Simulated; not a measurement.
# Relaxation around a Cu interstitial in BP

A Cu interstitial in BP, a crystal with space group F4̄3m: charge state +2, in a supercell of 55 atoms whose total spin moment was set to 1 μB. The atoms were relaxed with r²SCAN.

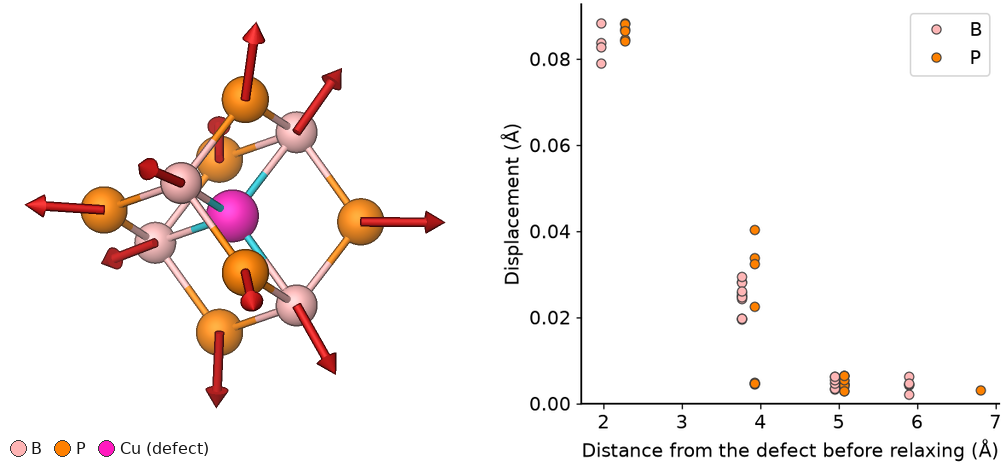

Left: the surroundings of the defect before relaxing, with arrows 17 times as long as the displacements. Right: how far each other atom moves.

The nearest neighbours of the Cu atom are four B. Their distance from it grows from 1.96 to 2.05 Å on average. The largest displacement of another atom is 0.09 Å; beyond 4.8 Å, half the shortest distance between a defect and its periodic image, no atom moves by more than 0.01 Å.

Cost of the run (relaxation of atoms, r2SCAN, spin-polarised, CuB27P27, 55 atoms, charge +2, k-mesh 2×2×2, cutoff 500 eV): 8.8 min of wall time on 4 threads of Arm Neoverse V1, shared host.
